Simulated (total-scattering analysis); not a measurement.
# Glassy 29SiO₂–50Al₂O₃–21Er₂O₃ (mol %) under pressure

Shown are four simulated samples of glassy 29SiO₂–50Al₂O₃–21Er₂O₃ (mol %) at 300 K that differ in pressure. The method: classical molecular dynamics, Morse and Coulomb pair potential with partial charges (Pedone, Malavasi, Menziani, Cormack and Segre, J. Phys. Chem. B 110, 11780 (2006)). Each curve is an average over some 8 ps. Each sample was melted from a random start and cooled at 150 K/ps.

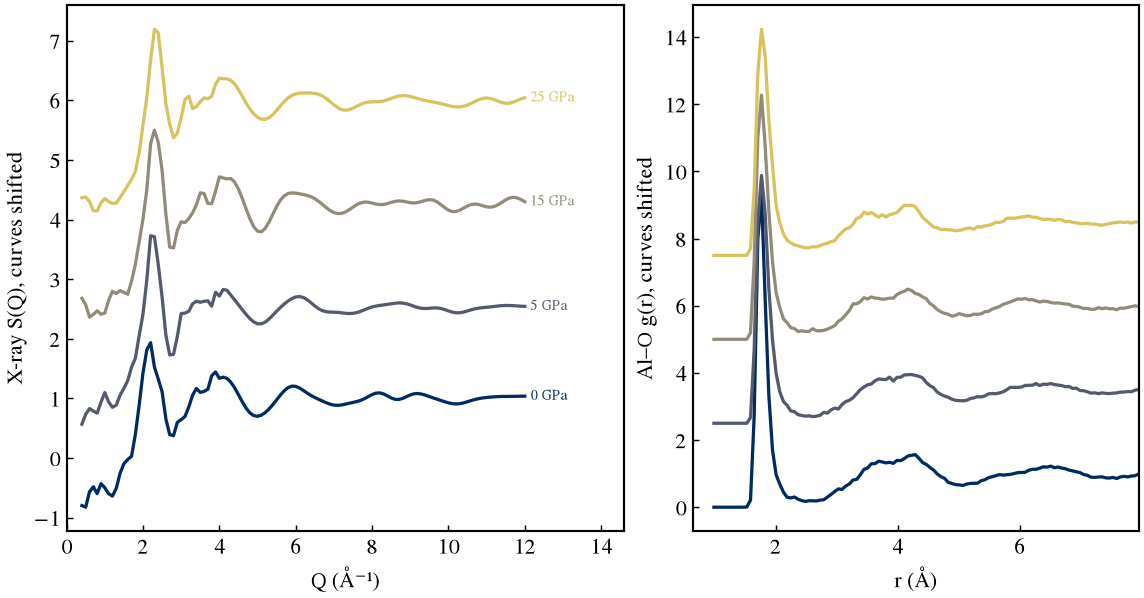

| pressure (GPa) | density (g/cm³) | highest peak of S(Q) (Å⁻¹) | S there | Al–O distance (Å) | O around Al up to 2.5 Å |
| --- | --- | --- | --- | --- | --- |
| 0 | 4.84 | 2.18 | 1.95 | 1.75 | 4.6 |
| 5 | 5.36 | 2.25 | 2.29 | 1.77 | 5.1 |
| 15 | 5.79 | 2.29 | 2.25 | 1.76 | 5.3 |
| 25 | 6.17 | 2.34 | 2.26 | 1.77 | 5.6 |

From 0 GPa to 25 GPa the density rises by 27 %. The highest peak of S(Q) moves out from 2.18 to 2.34 Å⁻¹, since distances shrink. If all of them shrank alike, it would move by a third of the gain in density, to 2.36 Å⁻¹. The structure doesn't just shrink: each Al gains O neighbours, from 4.6 to 5.6, and the Al–O distance even grows, from 1.75 to 1.77 Å, because more neighbours need more room. S(Q) may fall below zero in this (Faber–Ziman) form, because a smooth part from the difference between the atoms, ⟨f²⟩ − ⟨f⟩², is taken off first.

Wall times in the study that this comes from, which may hold more runs than are used here (LAMMPS, Er58Al136Si39O369, 602 atoms), all on 1 thread of Arm Neoverse V1, shared host:

| run | runs | wall time |
| --- | --- | --- |
| dynamics of 23931 steps in all | 2 | 73 to 77 s each |
| dynamics of 23928 steps in all | 1 | 74 s |
| dynamics of 23946 steps in all | 1 | 76 s |
